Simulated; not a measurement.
Run report: WClOF3, molecular dynamics

System: WClOF3, SMILES [O]=[W]([F])([F])([F])[Cl].
Method: RKS BLYP/def2-SVP.

The geometry comes from this level: PBE0-D4/def2-TZVP. Figures and captions count atoms from 1; the log counts them from 0 in places.

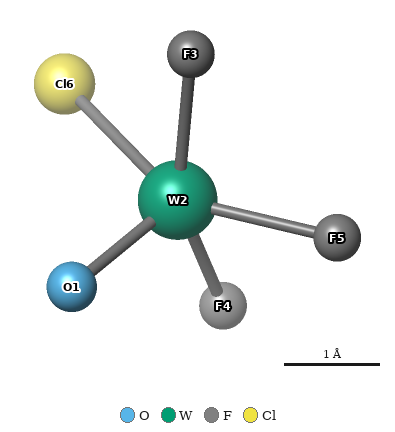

Figure 1. The input geometry (ball-and-stick view, seen at a tilt; atoms are numbered from 1 in the order of the input). Sticks mark near contacts.

Input file:
```yaml
crystal:
  periodic: [false, false, false]
  atoms:
    - {symbol: O, position_ang: [-0.310343, -1.609218, 0.574433]}
    - {symbol: W, position_ang: [0.026816, -0.087573, -0.025466]}
    - {symbol: F, position_ang: [1.563771, 0.388206, 0.888860]}
    - {symbol: F, position_ang: [-1.292898, 0.158550, -1.299187]}
    - {symbol: F, position_ang: [1.156370, -0.289718, -1.478953]}
    - {symbol: Cl, position_ang: [-1.101616, 1.375752, 1.294112]}
basis:
  gaussian: {orbitals: def2-SVP}
hamiltonian: {xc: {name: BLYP}}
md: {timestep: 1 fs, n_steps: 20, ensemble: nvt_langevin, temperature: 1500, initial_velocities: maxwell_boltzmann, friction: 0.01, seed: 412}
```

Launched with:
```bash
dft run in.yaml --threads 4 --pin off --events-out ev --progress --plain --max-ram 10444MiB
```

The program's output:
```
Functional definition: BLYP
  name "BLYP"
  cite "Becke, Phys. Rev. A 38, 3098 (1988) doi:10.1103/PhysRevA.38.3098"
  cite "Lee, Yang & Parr, Phys. Rev. B 37, 785 (1988) doi:10.1103/PhysRevB.37.785"
  parameter beta = 0.0042
  parameter a = 0.04918
  parameter b = 0.132
  parameter c = 0.2533
  parameter d = 0.349
  exchange = b88_x(beta = beta)
  correlation = lyp_c(a = a, b = b, c = c, d = d)
1089 factors; their error is unknown
mean field evaluation 1: about -24524.2867 eV, gradient 9.6e1 eV
mean field evaluation 2: about -24268.9099 eV, gradient 3.1e2 eV
mean field evaluation 4: about -24536.3839 eV, gradient 4.9e1 eV
mean field evaluation 8: about -24540.4188 eV, gradient 9.8e-1 eV
mean field evaluation 16: about -24540.3551 eV, gradient 1.3e-3 eV
mean field -24540.35514173 eV, -901.8414174085 hartree, gradient 4.1e-5 eV, S^2 0.000000; 0 other end points of the search recorded, 0 dependent functions left out
the calculation of the forces begins
reference -24540.35553370 eV, -901.8414318132 hartree; 33, 33 occupied and 73, 73 virtual orbitals, 1089 factors
md step     0: t =     0.00 fs  T =  1250.0 K  F+E_penalty+E_count = -24540.35514173 eV  E_kin = 0.969450 eV  (32 SCF iters)
these checks for a lower state are left out or cut short: starts, cluster_reference, orbital_swaps, neighbouring_geometries, increment
1089 factors; their error is unknown
mean field -24540.35340400 eV, -901.8413535481 hartree, gradient 2.6e-5 eV, S^2 0.000000; 0 other end points of the search recorded, 0 dependent functions left out
[... from here on the field's lines of each further geometry are left out, up to the last ...]
md step     1: t =     1.00 fs  T =  1336.9 K  F+E_penalty+E_count = -24540.35340400 eV  E_kin = 1.036859 eV  (32 SCF iters)
md step     2: t =     2.00 fs  T =  1314.1 K  F+E_penalty+E_count = -24540.34999063 eV  E_kin = 1.019146 eV  (32 SCF iters)
md step     3: t =     3.00 fs  T =  1212.7 K  F+E_penalty+E_count = -24540.34392880 eV  E_kin = 0.940525 eV  (32 SCF iters)
md step     4: t =     4.00 fs  T =  1169.4 K  F+E_penalty+E_count = -24540.33921362 eV  E_kin = 0.906976 eV  (32 SCF iters)
md step     5: t =     5.00 fs  T =   986.3 K  F+E_penalty+E_count = -24540.33272266 eV  E_kin = 0.764939 eV  (32 SCF iters)
md step     6: t =     6.00 fs  T =   946.4 K  F+E_penalty+E_count = -24540.32293360 eV  E_kin = 0.734010 eV  (32 SCF iters)
md step     7: t =     7.00 fs  T =   890.4 K  F+E_penalty+E_count = -24540.31483609 eV  E_kin = 0.690555 eV  (32 SCF iters)
md step     8: t =     8.00 fs  T =   756.7 K  F+E_penalty+E_count = -24540.30971694 eV  E_kin = 0.586875 eV  (31 SCF iters)
md step     9: t =     9.00 fs  T =   716.6 K  F+E_penalty+E_count = -24540.30272402 eV  E_kin = 0.555794 eV  (32 SCF iters)
md step    10: t =    10.00 fs  T =   829.6 K  F+E_penalty+E_count = -24540.29416223 eV  E_kin = 0.643439 eV  (33 SCF iters)
md step    11: t =    11.00 fs  T =   834.0 K  F+E_penalty+E_count = -24540.28810532 eV  E_kin = 0.646779 eV  (35 SCF iters)
md step    12: t =    12.00 fs  T =   688.4 K  F+E_penalty+E_count = -24540.28550030 eV  E_kin = 0.533882 eV  (34 SCF iters)
md step    13: t =    13.00 fs  T =   773.5 K  F+E_penalty+E_count = -24540.28807502 eV  E_kin = 0.599875 eV  (34 SCF iters)
md step    14: t =    14.00 fs  T =   828.8 K  F+E_penalty+E_count = -24540.28852428 eV  E_kin = 0.642755 eV  (34 SCF iters)
md step    15: t =    15.00 fs  T =   860.7 K  F+E_penalty+E_count = -24540.28149578 eV  E_kin = 0.667561 eV  (34 SCF iters)
md step    16: t =    16.00 fs  T =   780.0 K  F+E_penalty+E_count = -24540.27058219 eV  E_kin = 0.604969 eV  (34 SCF iters)
md step    17: t =    17.00 fs  T =   701.9 K  F+E_penalty+E_count = -24540.25660542 eV  E_kin = 0.544403 eV  (35 SCF iters)
md step    18: t =    18.00 fs  T =   635.4 K  F+E_penalty+E_count = -24540.24199641 eV  E_kin = 0.492817 eV  (34 SCF iters)
md step    19: t =    19.00 fs  T =   648.0 K  F+E_penalty+E_count = -24540.22950421 eV  E_kin = 0.502598 eV  (35 SCF iters)
the calculation of the forces begins
reference -24540.21835154 eV, -901.8363904615 hartree; 33, 33 occupied and 73, 73 virtual orbitals, 1089 factors
1089 factors; their error is unknown
mean field evaluation 192: about -24533.5275 eV, gradient 6.2e1 eV
mean field -24540.21795705 eV, -901.8363759645 hartree, gradient 1.1e-5 eV, S^2 0.000000; 1 other end points of the search recorded, 0 dependent functions left out
the calculation of the forces begins
reference -24540.21835154 eV, -901.8363904615 hartree; 33, 33 occupied and 73, 73 virtual orbitals, 1089 factors
md step    20: t =    20.00 fs  T =   577.2 K  F+E_penalty+E_count = -24540.21795705 eV  E_kin = 0.447645 eV  (35 SCF iters)
```

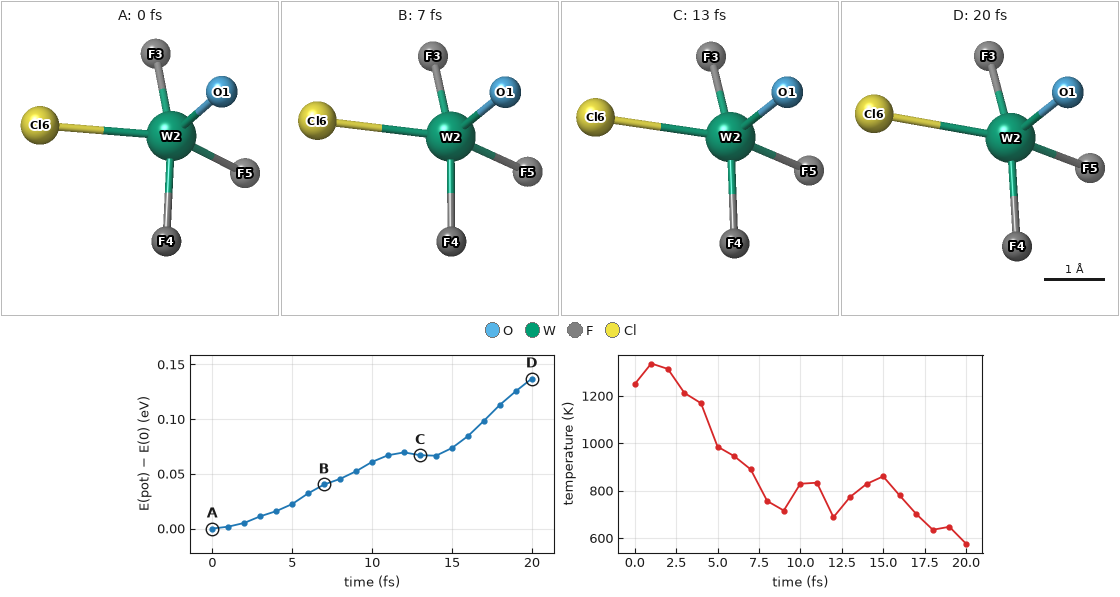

Figure 2. Frames of the molecular dynamics (ball-and-stick, seen at a tilt) above the curves, on which the letters mark them. The trajectory kept here has 21 frames over 20 fs. The temperature starts at 1250 K, ranges from 577 to 1337 K and averages 742 K over the second half. The potential energy ends 0.137 eV above its first value. After an unweighted best fit of the last frame on the first, the root-mean-square displacement is 0.14 Å, and Cl6 has moved furthest (0.24 Å).

```
Total energy: -24540.21835154 eV, -901.8363904615 hartree
Atom 0 at    -0.196146    -1.732681     0.501504 Å, force     0.037000     1.714830    -0.160913 eV/Å
Atom 1 at    -0.009188    -0.090684    -0.032039 Å, force     1.084193    -1.429429     0.201063 eV/Å
Atom 2 at     1.516686     0.565760     0.896264 Å, force    -0.038317    -0.449550    -0.475085 eV/Å
Atom 3 at    -1.260916     0.003140    -1.439721 Å, force    -0.159813     0.379312     0.533251 eV/Å
Atom 4 at     1.245895    -0.282441    -1.467696 Å, force    -0.468478     0.259379     0.623374 eV/Å
Atom 5 at    -1.051180     1.339804     1.529063 Å, force    -0.454584    -0.474541    -0.721689 eV/Å
Dipole moment:    -0.168147     0.165918     0.036653 e Å
```

Trajectory as extended XYZ (Å, eV, eV/Å), 21 frames, from step=0 to step=20:
```
6
Properties=species:S:1:pos:R:3:forces:R:3 step=0 time_fs=0.0 energy=-24540.35514 temperature=1250.0
O    -0.3103   -1.6092    0.5744   -0.4785  -2.1626   0.8517
W     0.0268   -0.0876   -0.0255    0.0370   1.2029  -0.1746
F     1.5638    0.3882    0.8889    1.0654   0.3032   0.6127
F    -1.2929    0.1585   -1.2992   -0.8917   0.1457  -0.8866
F     1.1564   -0.2897   -1.4790    0.7831  -0.1431  -1.0075
Cl   -1.1016    1.3758    1.2941   -0.5153   0.6539   0.6043
6
Properties=species:S:1:pos:R:3:forces:R:3 step=1 time_fs=1.0 energy=-24540.35340 temperature=1336.9
O    -0.3020   -1.6172    0.5672   -0.4228  -1.8971   0.7868
W     0.0251   -0.0861   -0.0259   -0.0716   0.8183  -0.2162
F     1.5529    0.3970    0.8828    1.3319   0.3706   0.7420
F    -1.2869    0.1458   -1.3041   -1.0123   0.2068  -0.9477
F     1.1604   -0.2920   -1.4794    0.7194  -0.1071  -0.9069
Cl   -1.0959    1.3761    1.3060   -0.5445   0.6085   0.5419
6
Properties=species:S:1:pos:R:3:forces:R:3 step=2 time_fs=2.0 energy=-24540.34999 temperature=1314.1
O    -0.2941   -1.6253    0.5604   -0.3661  -1.6171   0.7160
W     0.0232   -0.0847   -0.0264   -0.1462   0.4486  -0.2401
F     1.5428    0.4060    0.8788    1.5473   0.4210   0.8350
F    -1.2804    0.1324   -1.3107   -1.1161   0.2627  -0.9896
F     1.1649   -0.2934   -1.4801    0.6511  -0.0701  -0.7909
Cl   -1.0903    1.3763    1.3187   -0.5700   0.5549   0.4696
6
Properties=species:S:1:pos:R:3:forces:R:3 step=3 time_fs=3.0 energy=-24540.34393 temperature=1212.7
O    -0.2859   -1.6338    0.5547   -0.3116  -1.3311   0.6412
W     0.0215   -0.0841   -0.0268   -0.2005   0.0907  -0.2656
F     1.5333    0.4147    0.8756    1.7386   0.4669   0.9128
F    -1.2742    0.1186   -1.3172   -1.2060   0.3103  -1.0243
F     1.1701   -0.2944   -1.4814    0.5677  -0.0322  -0.6574
Cl   -1.0856    1.3759    1.3313   -0.5881   0.4954   0.3934
6
Properties=species:S:1:pos:R:3:forces:R:3 step=4 time_fs=4.0 energy=-24540.33921 temperature=1169.4
O    -0.2772   -1.6438    0.5504   -0.2509  -0.9828   0.5422
W     0.0196   -0.0842   -0.0269   -0.2193  -0.2962  -0.2687
F     1.5251    0.4239    0.8728    1.8760   0.4988   0.9588
F    -1.2684    0.1059   -1.3236   -1.2748   0.3468  -1.0436
F     1.1755   -0.2957   -1.4834    0.4650   0.0069  -0.5016
Cl   -1.0821    1.3754    1.3435   -0.5959   0.4264   0.3130
6
Properties=species:S:1:pos:R:3:forces:R:3 step=5 time_fs=5.0 energy=-24540.33272 temperature=986.3
O    -0.2701   -1.6539    0.5460   -0.1953  -0.6399   0.4452
W     0.0176   -0.0846   -0.0272   -0.1851  -0.6511  -0.2460
F     1.5181    0.4334    0.8704    1.9594   0.5124   0.9727
F    -1.2619    0.0955   -1.3303   -1.3416   0.3793  -1.0637
F     1.1806   -0.2979   -1.4860    0.3613   0.0438  -0.3411
Cl   -1.0792    1.3747    1.3554   -0.5988   0.3554   0.2330
6
Properties=species:S:1:pos:R:3:forces:R:3 step=6 time_fs=6.0 energy=-24540.32293 temperature=946.4
O    -0.2641   -1.6628    0.5411   -0.1519  -0.3452   0.3669
W     0.0154   -0.0850   -0.0279   -0.1100  -0.9440  -0.2121
F     1.5119    0.4421    0.8688    2.0090   0.5135   0.9643
F    -1.2562    0.0861   -1.3367   -1.4078   0.4099  -1.0887
F     1.1853   -0.3005   -1.4891    0.2606   0.0803  -0.1849
Cl   -1.0760    1.3746    1.3670   -0.5998   0.2855   0.1544
6
Properties=species:S:1:pos:R:3:forces:R:3 step=7 time_fs=7.0 energy=-24540.31484 temperature=890.4
O    -0.2581   -1.6718    0.5366   -0.1087  -0.0309   0.2817
W     0.0132   -0.0851   -0.0286    0.0014  -1.2248  -0.1487
F     1.5072    0.4508    0.8687    1.9917   0.4913   0.9155
F    -1.2520    0.0767   -1.3426   -1.4460   0.4339  -1.0906
F     1.1899   -0.3025   -1.4922    0.1582   0.1175  -0.0312
Cl   -1.0726    1.3751    1.3787   -0.5965   0.2130   0.0733
6
Properties=species:S:1:pos:R:3:forces:R:3 step=8 time_fs=8.0 energy=-24540.30972 temperature=756.7
O    -0.2521   -1.6809    0.5326   -0.0631   0.3140   0.1832
W     0.0111   -0.0849   -0.0293    0.1116  -1.5016  -0.0633
F     1.5044    0.4588    0.8696    1.9143   0.4516   0.8395
F    -1.2498    0.0681   -1.3486   -1.4392   0.4479  -1.0543
F     1.1949   -0.3021   -1.4946    0.0597   0.1505   0.1043
Cl   -1.0700    1.3757    1.3903   -0.5834   0.1377  -0.0094
6
Properties=species:S:1:pos:R:3:forces:R:3 step=9 time_fs=9.0 energy=-24540.30272 temperature=716.6
O    -0.2457   -1.6896    0.5284   -0.0270   0.6330   0.0942
W     0.0090   -0.0845   -0.0300    0.1899  -1.7482  -0.0017
F     1.5019    0.4663    0.8705    1.8372   0.4136   0.7696
F    -1.2486    0.0608   -1.3548   -1.4023   0.4550  -0.9920
F     1.1997   -0.3005   -1.4960   -0.0269   0.1786   0.2147
Cl   -1.0678    1.3764    1.4013   -0.5709   0.0680  -0.0847
6
Properties=species:S:1:pos:R:3:forces:R:3 step=10 time_fs=10.0 energy=-24540.29416 temperature=829.6
O    -0.2389   -1.6971    0.5243    0.0000   0.8896   0.0277
W     0.0072   -0.0841   -0.0303    0.2369  -1.9273   0.0109
F     1.4992    0.4751    0.8712    1.7664   0.3736   0.7032
F    -1.2476    0.0533   -1.3620   -1.3371   0.4574  -0.8972
F     1.2044   -0.2976   -1.4967   -0.0991   0.2002   0.3077
Cl   -1.0652    1.3763    1.4123   -0.5671   0.0066  -0.1524
6
Properties=species:S:1:pos:R:3:forces:R:3 step=11 time_fs=11.0 energy=-24540.28810 temperature=834.0
O    -0.2330   -1.7037    0.5209    0.0264   1.1115  -0.0284
W     0.0056   -0.0839   -0.0303    0.2604  -2.0484  -0.0013
F     1.4974    0.4852    0.8727    1.6606   0.3170   0.6163
F    -1.2472    0.0453   -1.3707   -1.2283   0.4547  -0.7519
F     1.2084   -0.2936   -1.4966   -0.1533   0.2153   0.3834
Cl   -1.0630    1.3747    1.4241   -0.5658  -0.0501  -0.2181
6
Properties=species:S:1:pos:R:3:forces:R:3 step=12 time_fs=12.0 energy=-24540.28550 temperature=688.4
O    -0.2282   -1.7084    0.5180    0.0410   1.2501  -0.0597
W     0.0039   -0.0838   -0.0301    0.2874  -2.0733  -0.0345
F     1.4967    0.4947    0.8743    1.5308   0.2537   0.5227
F    -1.2481    0.0391   -1.3791   -1.0980   0.4476  -0.5898
F     1.2122   -0.2902   -1.4953   -0.2019   0.2255   0.4412
Cl   -1.0615    1.3723    1.4362   -0.5594  -0.1037  -0.2799
6
Properties=species:S:1:pos:R:3:forces:R:3 step=13 time_fs=13.0 energy=-24540.28808 temperature=773.5
O    -0.2239   -1.7110    0.5149    0.0419   1.2791  -0.0573
W     0.0023   -0.0844   -0.0299    0.3355  -1.9627  -0.1085
F     1.4972    0.5039    0.8763    1.3642   0.1769   0.4131
F    -1.2510    0.0343   -1.3871   -0.9364   0.4344  -0.4033
F     1.2167   -0.2875   -1.4940   -0.2605   0.2330   0.4988
Cl   -1.0607    1.3691    1.4484   -0.5447  -0.1608  -0.3428
6
Properties=species:S:1:pos:R:3:forces:R:3 step=14 time_fs=14.0 energy=-24540.28852 temperature=828.8
O    -0.2201   -1.7144    0.5109    0.0444   1.3259  -0.0593
W     0.0005   -0.0853   -0.0301    0.4398  -1.8438  -0.1560
F     1.4994    0.5136    0.8790    1.1403   0.0762   0.2704
F    -1.2539    0.0298   -1.3959   -0.7702   0.4208  -0.2116
F     1.2216   -0.2852   -1.4927   -0.3271   0.2415   0.5643
Cl   -1.0598    1.3655    1.4607   -0.5272  -0.2205  -0.4078
6
Properties=species:S:1:pos:R:3:forces:R:3 step=15 time_fs=15.0 energy=-24540.28150 temperature=860.7
O    -0.2166   -1.7200    0.5069    0.0545   1.4628  -0.0904
W    -0.0015   -0.0863   -0.0302    0.6027  -1.8104  -0.1019
F     1.5026    0.5234    0.8826    0.8849  -0.0370   0.1095
F    -1.2554    0.0263   -1.4037   -0.6445   0.4117  -0.0631
F     1.2269   -0.2836   -1.4899   -0.3860   0.2498   0.6158
Cl   -1.0581    1.3618    1.4733   -0.5117  -0.2769  -0.4699
6
Properties=species:S:1:pos:R:3:forces:R:3 step=16 time_fs=16.0 energy=-24540.27058 temperature=780.0
O    -0.2136   -1.7247    0.5039    0.0593   1.5709  -0.1144
W    -0.0035   -0.0875   -0.0303    0.8057  -1.7574  -0.0095
F     1.5068    0.5326    0.8868    0.6238  -0.1514  -0.0536
F    -1.2558    0.0223   -1.4105   -0.5512   0.4066   0.0489
F     1.2328   -0.2836   -1.4859   -0.4387   0.2577   0.6556
Cl   -1.0558    1.3578    1.4856   -0.4989  -0.3264  -0.5270
6
Properties=species:S:1:pos:R:3:forces:R:3 step=17 time_fs=17.0 energy=-24540.25660 temperature=701.9
O    -0.2099   -1.7281    0.5013    0.0576   1.6370  -0.1246
W    -0.0050   -0.0884   -0.0305    0.9646  -1.6808   0.0468
F     1.5107    0.5416    0.8908    0.3994  -0.2534  -0.1974
F    -1.2563    0.0175   -1.4179   -0.4508   0.4019   0.1698
F     1.2384   -0.2843   -1.4817   -0.4810   0.2661   0.6854
Cl   -1.0530    1.3543    1.4971   -0.4898  -0.3708  -0.5800
6
Properties=species:S:1:pos:R:3:forces:R:3 step=18 time_fs=18.0 energy=-24540.24200 temperature=635.4
O    -0.2062   -1.7306    0.5004    0.0569   1.6951  -0.1392
W    -0.0062   -0.0892   -0.0307    1.0389  -1.6122   0.0987
F     1.5131    0.5507    0.8951    0.2202  -0.3398  -0.3189
F    -1.2577    0.0126   -1.4253   -0.3399   0.3956   0.3034
F     1.2424   -0.2844   -1.4767   -0.4923   0.2694   0.6847
Cl   -1.0510    1.3505    1.5079   -0.4838  -0.4081  -0.6288
6
Properties=species:S:1:pos:R:3:forces:R:3 step=19 time_fs=19.0 energy=-24540.22950 temperature=648.0
O    -0.2017   -1.7318    0.5012    0.0501   1.7156  -0.1527
W    -0.0076   -0.0899   -0.0310    1.0804  -1.5170   0.1573
F     1.5153    0.5590    0.8976    0.0642  -0.4091  -0.4176
F    -1.2594    0.0077   -1.4325   -0.2382   0.3869   0.4291
F     1.2449   -0.2834   -1.4715   -0.4852   0.2657   0.6601
Cl   -1.0508    1.3455    1.5186   -0.4713  -0.4421  -0.6763
6
Properties=species:S:1:pos:R:3:forces:R:3 step=20 time_fs=20.0 energy=-24540.21796 temperature=577.2
O    -0.1961   -1.7327    0.5015    0.0370   1.7148  -0.1609
W    -0.0092   -0.0907   -0.0320    1.0842  -1.4294   0.2011
F     1.5167    0.5658    0.8963   -0.0383  -0.4496  -0.4751
F    -1.2609    0.0031   -1.4397   -0.1598   0.3793   0.5333
F     1.2459   -0.2824   -1.4677   -0.4685   0.2594   0.6234
Cl   -1.0512    1.3398    1.5291   -0.4546  -0.4745  -0.7217
```

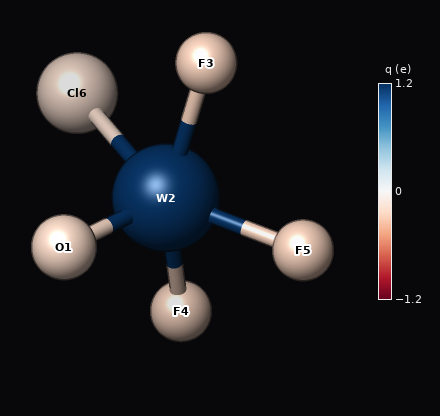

Figure 3. Mulliken charges, as the colour of each atom (ball-and-stick view, seen at a tilt; atoms are numbered from 1 in the order of the input). By element: O −0.22, W +1.17, F −0.26 to −0.25 and Cl −0.18 e.

Key numbers:

- outcome: finished
- mean temperature over the second half: 742 K
- trajectory: 20 steps, 20 fs
- ensemble: nvt_langevin
- temperature in the input: 1500 K
- time step: 1 fs
- potential energy (last step): −24540.2184 eV
- SCF solution under orbital rotations (last step): stable
- largest force (length of the vector) (last step): 1.805 eV/Å
- dipole moment (last step): 1.15 D
- hardware: 4 threads of Arm Neoverse V2, 23 GiB of memory available, shared host
- wall time: 26 s (CPU time 98 s)
- peak memory: 0.41 GiB

Notes:

So short a trajectory is not equilibrated. The logged temperature at the start can lie below the typed one, since it is counted over all degrees of freedom. The temperature stays far from the 1500 K of the thermostat over the second half: the run isn't equilibrated.
